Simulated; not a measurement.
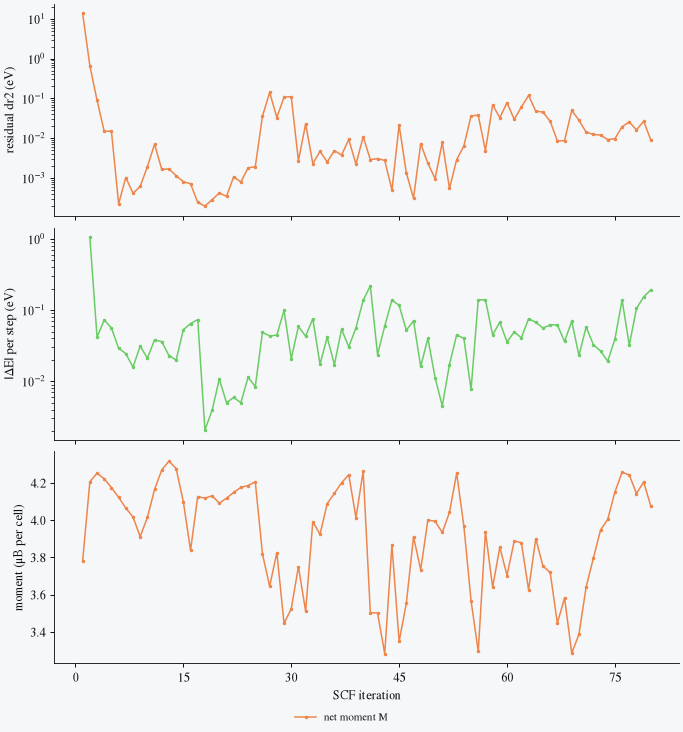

The plot shows the SCF iterations of a calculation: density residual dr2, step-to-step change of the Harris–Foulkes energy, magnetic moments. dr2 is the charge part; the magnetisation has a residual of its own.

MnPt (2 atoms in the cell), run with an electronic-structure code.

```
crystal:
  lattice:
    - [2.9196784164, 0.0, 0.0]
    - [0.0, 2.9196784164, 0.0]
    - [0.0, 0.0, 3.5038228584]
  atoms:
    - { symbol: Mn, position: [0.0, 0.0, 0.0], spin: 4.24 }
    - { symbol: Pt, position: [0.5, 0.5, 0.5], spin: 0.47 }
basis:
  ecutwfc: 420
kpoints:
  mp_grid: { grid: [14, 14, 12] }
hamiltonian:
  xc: pbe
  hubbard: { sites: [{ species: Mn, l: d, u_eff: 8.0 }], double_counting: amf }
scf:
  occupations: { method: gaussian, width: 0.2 }
output:
  forces: true
  eigenvalues: true
  stress: true
magnetization:
  spin_polarized: true
```

Run as:
```bash
dft run input.yaml --threads 1 --pin off --max-ram 3072MiB --backend cpu --events-out ev --progress --plain --runs-dir out
```

Q: Did the calculation converge?

A: It was still iterating, at step 80, when the time limit ended it. The residual wanders between about 9 × 10⁻³ and 0.05 over the last 15 steps, with no lasting fall. The program keeps the magnetisation out of the quasi-Newton mixer until iteration 6 and then restarts the mixer with it.

Q: What is the residual at the start and at the end?

A: It starts near 10 and ends near 9 × 10⁻³ eV.

Q: How do the moments develop?

A: The net moment goes from 3.8 to 4.1 μB per cell, with excursions between 3.3 and 4.3 on the way, though in an unconverged run this needn't be final.

Timing: the run behind this (2 atoms in its input) was stopped at its time limit after 2 min of wall time on one thread of Intel Xeon Platinum 8375C (Ice Lake), with a peak memory of 0.57 GiB. The host was shared, so the time is rough. The program was a development build.
